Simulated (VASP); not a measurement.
# Ba2H3NO6: formation energy of interstitial F, part 2 of 9

Wanted: what interstitial F costs in Ba2H3NO6 and how the lattice relaxes round it. The start is a cell from a database of measured crystal structures.

VASP 6.6.1, plane waves and PAW; the level of theory is named at each step.

So far: The host crystal; Relaxing the host crystal.

## (2) Relaxing the host crystal (continued)

Level of this step: PBE; plane waves and PAW (Ba_sv, O, N, H) (VASP).

Relaxation path (22 of 29):

```
step  energy less that of the first step (eV)  largest force (eV/Å)  pressure (GPa)  volume (Å³)
   1                                   0.0000               14.9675           17.21       157.11
   2                                  12.4290                5.2435          -14.06       183.84
   4                                   6.1429                4.6820          -11.89       173.30
   5                                  -0.2231                5.3761           -7.08       165.10
   6                                  -2.7290                2.8358           -1.00       161.08
   8                                  -3.0384                0.5470            2.44       159.68
   9                                  -3.0411                0.4939            2.75       159.57
  10                                  -3.0408                0.5162            2.87       159.52
  12                                  -3.0688                0.5123            1.00       161.67
  13                                  -3.0939                0.2684            0.52       164.19
  14                                  -3.1028                0.1491           -0.02       167.33
  16                                  -3.1022                0.2771           -0.34       167.25
  17                                  -3.1035                0.0943           -0.12       167.12
  18                                  -3.1044                0.0871           -0.05       167.04
  20                                  -3.1066                0.3285            0.39       166.27
  21                                  -3.1069                0.2542            0.30       166.46
  22                                  -3.1072                0.2403            0.27       166.45
  24                                  -3.1093                0.1135            0.15       166.37
  25                                  -3.1099                0.0559            0.01       166.27
  26                                  -3.1099                0.0422            0.02       166.29
  28                                  -3.1100                0.0317            0.04       166.30
  29                                  -3.1103                0.0267            0.00       166.32
```

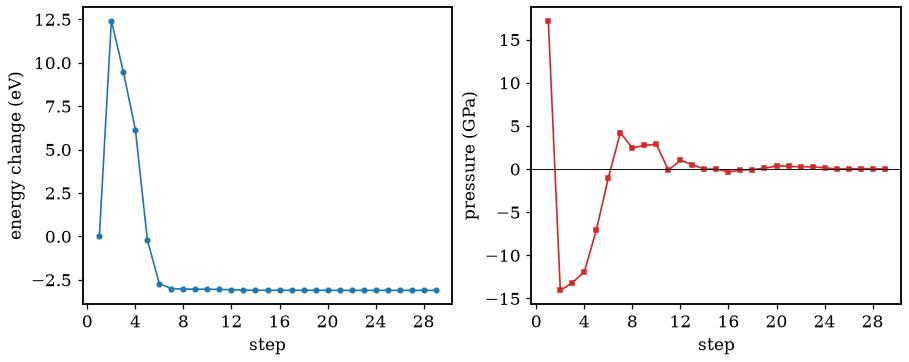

Energy and pressure along the relaxation.

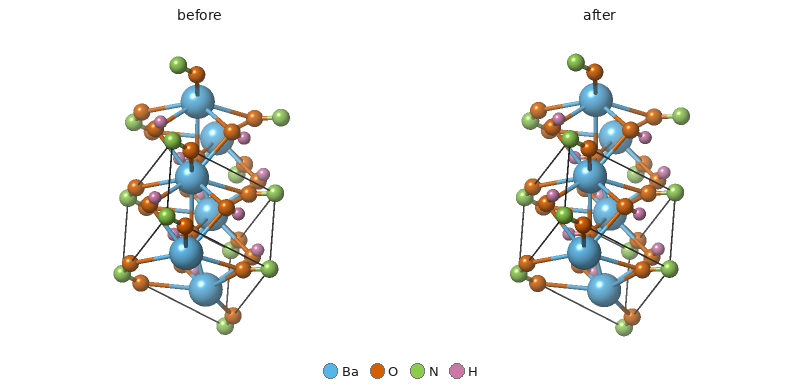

Before and after, at one scale.

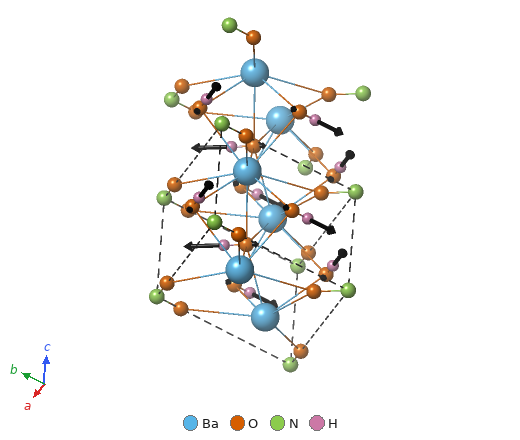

Displacements in the relaxation, exaggerated, measured against the changing cell; the longest in the cell stands for 0.12 Å. 1×1×2 cells are drawn. Some periodic images of atoms are drawn too.

```
conventional cell, symmetrised  before  after  change
                         a (Å)   6.907  7.072  +2.4 %
                         b (Å)   6.907  7.072  +2.4 %
                         c (Å)   3.803  3.840  +1.0 %
              volume (Å³/atom)   13.09  13.86  +5.9 %
```

The atoms that moved most (Å, as changes of fractional coordinates times the final cell):

```
atom      dx      dy     dz  length
 H12  -0.122   0.000  0.000   0.122
 H10   0.061  -0.105  0.000   0.122
 H11   0.061   0.105  0.000   0.122
  O5   0.023   0.000  0.000   0.023
  O3  -0.012   0.020  0.000   0.023
  O4  -0.012  -0.020  0.000   0.023
```

Final coordinates:

```
Ba O N H
1.0
     7.07207    0.00000    0.00000
    -3.53603    6.12459    0.00000
     0.00000    0.00000    3.83996
Ba O N H
2 6 1 3
Cartesian
  3.5360 2.0415 0.0000
  0.0000 4.0831 0.0000
  -1.5978 2.7675 1.9200
  1.9382 3.3571 1.9200
  3.1956 0.0000 1.9200
  5.8028 0.0000 0.0000
  -2.9014 5.0254 0.0000
  0.6346 1.0992 0.0000
  0.0000 0.0000 0.0000
  -1.1096 1.9219 1.9200
  2.4265 4.2027 1.9200
  2.2192 0.0000 1.9200
```

A gap read on the k-mesh alone can miss the band edges.

Numbers from this step:

- electronic cycles: 198
- electrons: 64
- free energy (TOTEN): -70.4908 eV
- Fermi energy: 0.1186 eV
- metallic: no
- gap on the k-mesh: 2.841 eV
- least direct gap on the k-mesh: 2.848 eV

The run ended after 29 ionic steps, 3.110 eV below its first step, once forces and stress met EDIFFG = -0.03.

## (3) Relax the host again, on a new basis

The volume changed by more than 5 %, so the plane waves of the start no longer fit; a second relaxation removes that error.

File INCAR:

```
SYSTEM = Ba2H3NO6
PREC = Normal
ENCUT = 520
EDIFF = 1E-05
NELM = 120
ISMEAR = 0
SIGMA = 0.05
LREAL = Auto
ALGO = Fast
GGA = PE
NBANDS = 44
LORBIT = 11
LWAVE = .FALSE.
LCHARG = .FALSE.
KPAR = 4
IBRION = 2
NSW = 30
ISIF = 3
EDIFFG = -0.03
POTIM = 0.4
```

File POSCAR:

```
Ba2H3NO6
1.0
    7.0720693594      0.0000000000      0.0000000000
   -3.5360346797      6.1245917225      0.0000000000
    0.0000000000      0.0000000000      3.8399582839
Ba O N H
2 6 1 3
Direct
    0.6666666667      0.3333333333      0.0000000000
    0.3333333333      0.6666666667      0.0000000000
    0.0000000000      0.4518617450      0.5000000000
    0.5481382550      0.5481382550      0.5000000000
    0.4518617450      0.0000000000      0.5000000000
    0.8205211143      0.0000000000      0.0000000000
    0.0000000000      0.8205211143      0.0000000000
    0.1794788857      0.1794788857      0.0000000000
    0.0000000000      0.0000000000      0.0000000000
    1.0000000000      0.3137930487      0.5000000000
    0.6862069513      0.6862069513      0.5000000000
    0.3137930487      0.0000000000      0.5000000000
```

File KPOINTS:

```
Automatic mesh
0
Gamma
3 3 4
0 0 0
```

Potentials, in the order of the species: Ba_sv, O, N and H (PBE family, release 64).

The run is started by

```console
> mpirun -np 4 vasp_std
```

Output:

```text
[... set-up lines as in an earlier step ...]
 entering main loop
       N       E                     dE             d eps       ncg     rms          rms(c)
DAV:   1     0.420825336668E+03    0.42083E+03   -0.32314E+04   792   0.134E+03
DAV:   2    -0.497043375650E+02   -0.47053E+03   -0.44681E+03  1084   0.296E+02
DAV:   3    -0.792544653888E+02   -0.29550E+02   -0.29326E+02   972   0.806E+01
DAV:   4    -0.799812189120E+02   -0.72675E+00   -0.72565E+00  1252   0.107E+01
DAV:   5    -0.799874260727E+02   -0.62072E-02   -0.62059E-02   952   0.101E+00    0.191E+01
RMM:   6    -0.706844478994E+02    0.93030E+01   -0.35922E+01   792   0.224E+01    0.755E+00
RMM:   7    -0.706744369403E+02    0.10011E-01   -0.33723E+00   818   0.727E+00    0.505E+00
RMM:   8    -0.705075007898E+02    0.16694E+00   -0.90088E-01   819   0.491E+00    0.117E+00
RMM:   9    -0.704990020847E+02    0.84987E-02   -0.28828E-01   874   0.182E+00    0.508E-01
RMM:  10    -0.705028562699E+02   -0.38542E-02   -0.52666E-02   897   0.887E-01    0.178E-01
RMM:  11    -0.705045988312E+02   -0.17426E-02   -0.18318E-02   924   0.461E-01    0.118E-01
RMM:  12    -0.705049486351E+02   -0.34980E-03   -0.56059E-03   985   0.218E-01    0.498E-02
RMM:  13    -0.705051678796E+02   -0.21924E-03   -0.19970E-03   960   0.126E-01    0.414E-02
RMM:  14    -0.705052080816E+02   -0.40202E-04   -0.85799E-04   886   0.771E-02    0.114E-02
RMM:  15    -0.705052491295E+02   -0.41048E-04   -0.41438E-04   736   0.409E-02    0.640E-03
RMM:  16    -0.705052645166E+02   -0.15387E-04   -0.14107E-04   663   0.261E-02    0.524E-03
RMM:  17    -0.705052718921E+02   -0.73755E-05   -0.74096E-05   626   0.167E-02
   1 F= -.70505272E+02 E0= -.70505272E+02  d E =-.705053E+02
 curvature:   0.00 expect dE= 0.000E+00 dE for cont linesearch  0.000E+00
 trial: gam= 0.00000 g(F)=  0.112E-03 g(S)=  0.456E-03 ort = 0.000E+00 (trialstep = 0.100E+01)
 search vector abs. value=  0.568E-03
 reached required accuracy - stopping structural energy minimisation
```

Wall time 15 s (4 MPI ranks of Intel Xeon Platinum 8259CL at 2.50GHz (Skylake/Cascade Lake), shared host); peak memory 0.85 GiB.

Parts of OUTCAR (step 3):

```text
  LATTYP: Found a hexagonal cell.
 ALAT       =     7.0720693594
 C/A-ratio  =     0.5429752013

The static configuration has the point symmetry D_3h.

 Found      9 irreducible k-points:

   ENCUT  =  520.0 eV  38.22 Ry    6.18 a.u.  13.15 13.15  7.14*2*pi/ulx,y,z

   NELECT =      64.0000    total number of electrons

 E-fermi :   0.0524

 k-point     1 :       0.0000    0.0000    0.0000
  band No.  band energies     occupation
    ...
     28      -0.8741      2.00000
     29      -0.7167      2.00000
     30      -0.2868      2.00000
     31      -0.2868      2.00000
     32      -0.1641      2.00000
     33       3.1244      0.00000
     34       4.3802      0.00000
     35       4.8042      0.00000
     36       6.5142      0.00000
     37       6.5145      0.00000
    ...

 k-point     2 :       0.3333    0.0000    0.0000
  band No.  band energies     occupation
    ...
     28      -0.7533      2.00000
     29      -0.7209      2.00000
     30      -0.6116      2.00000
     31      -0.3012      2.00000
     32      -0.2577      2.00000
     33       3.0803      0.00000
     34       5.0450      0.00000
     35       5.2571      0.00000
     36       6.0784      0.00000
     37       6.1996      0.00000
    ...

  Total       -0.0894105     -0.0894105      0.3547460      0.0000000      0.0000000      0.0000000
  in kB       -0.8612893     -0.8612893      3.4172592      0.0000000      0.0000000      0.0000000
  external PRESSURE =       0.5648935 kB  Pullay stress =       0.0000000 kB

  energy-cutoff  :      520.00
  volume of cell :      166.32
      direct lattice vectors                 reciprocal lattice vectors
     7.072069359  0.000000000  0.000000000     0.141401328  0.081638095  0.000000000
    -3.536034680  6.124591722  0.000000000     0.000000000  0.163276190  0.000000000
     0.000000000  0.000000000  3.839958284     0.000000000  0.000000000  0.260419496

 POSITION                                       TOTAL-FORCE (eV/Angst)
 -----------------------------------------------------------------------------------
      3.53603      2.04153      0.00000         0.000000     -0.000000     -0.000000
     -0.00000      4.08306      0.00000         0.000000     -0.000000     -0.000000
     -1.59780      2.76747      1.91998         0.012559     -0.021752     -0.000000
      1.93824      3.35712      1.91998         0.012559      0.021752     -0.000000
      3.19560      0.00000      1.91998        -0.025117     -0.000000      0.000000
      5.80278      0.00000      0.00000         0.016516     -0.000000     -0.000000
     -2.90139      5.02536      0.00000        -0.008258      0.014304     -0.000000
      0.63464      1.09923      0.00000        -0.008258     -0.014304     -0.000000
      0.00000      0.00000      0.00000         0.000000     -0.000000     -0.000000
     -1.10958      1.92185      1.91998         0.003954     -0.006849     -0.000000
      2.42645      4.20274      1.91998         0.003954      0.006849     -0.000000
      2.21917      0.00000      1.91998        -0.007909     -0.000000     -0.000000
 -----------------------------------------------------------------------------------
    total drift:                                0.000153      0.000265      0.000001

  FREE ENERGIE OF THE ION-ELECTRON SYSTEM (eV)
  ---------------------------------------------------
  free  energy   TOTEN  =       -70.5052718921 eV

  energy  without entropy=      -70.5052718921  energy(sigma->0) =      -70.50527189

 total charge
# of ion       s       p       d       tot
------------------------------------------
    1        2.002   5.636   0.241   7.879
    2        2.002   5.636   0.241   7.879
    3        1.559   3.521   0.000   5.080
    4        1.559   3.521   0.000   5.080
    5        1.559   3.521   0.000   5.080
    6        1.586   3.484   0.000   5.070
    7        1.586   3.484   0.000   5.070
    8        1.586   3.484   0.000   5.070
    9        1.211   2.590   0.000   3.801
   10        0.628   0.121   0.000   0.748
   11        0.628   0.121   0.000   0.748
   12        0.628   0.121   0.000   0.748
--------------------------------------------------
tot         16.532  35.240   0.483  52.255

[... 5 parts as in an earlier step ...]

[... 6 further parts left out ...]
```

CONTCAR:

```
Ba2H3NO6
   1.00000000000000
     7.0720693594000004    0.0000000000000000    0.0000000000000000
    -3.5360346797000002    6.1245917224999999    0.0000000000000000
     0.0000000000000000    0.0000000000000000    3.8399582839000002
  Ba              O               N               H
     2     6     1     3
Direct
     0.6666666667000030    0.3333333332999970    0.0000000000000000
     0.3333333332999970    0.6666666667000030    0.0000000000000000
     0.0000000000000000    0.4518617450000022    0.5000000000000000
     0.5481382549999978    0.5481382549999978    0.5000000000000000
     0.4518617450000022    0.0000000000000000    0.5000000000000000
     0.8205211143000000    0.0000000000000000    0.0000000000000000
     0.0000000000000000    0.8205211143000000    0.0000000000000000
     0.1794788857000000    0.1794788857000000    0.0000000000000000
     0.0000000000000000    0.0000000000000000    0.0000000000000000
     0.0000000000000000    0.3137930486999991    0.5000000000000000
     0.6862069513000009    0.6862069513000009    0.5000000000000000
     0.3137930486999991    0.0000000000000000    0.5000000000000000
```

Little changed from the start: no atom moved by 0.005 Å and no cell edge by 0.1 %.

This step gave:

```
electronic cycles              : 17
free energy (TOTEN)            : -70.5053 eV
Fermi energy                   : 0.0524 eV
least direct gap on the k-mesh : 2.847 eV
```

The start already met the threshold, so nothing moved.

(Continued in part 3 of 9.)

[Lines on the potential files, build, host, timing and source positions are cut from VASP's logs without a mark.]

[Logs are printed without paths, hosts, clocks, repeated set-up lines and the standing remarks that a program may print on its own settings, such as how far it seeks lower states.]

[Hosts, paths, dates, database ids (printed as entryN), source tags and the programs' standing remarks are cut or masked in the printed files.]

[Runs that stopped without an error message from VASP are left out.]

[In band tables of VASP the shares of atoms and orbitals are scaled to a sum of 1 inside the atoms' spheres.]
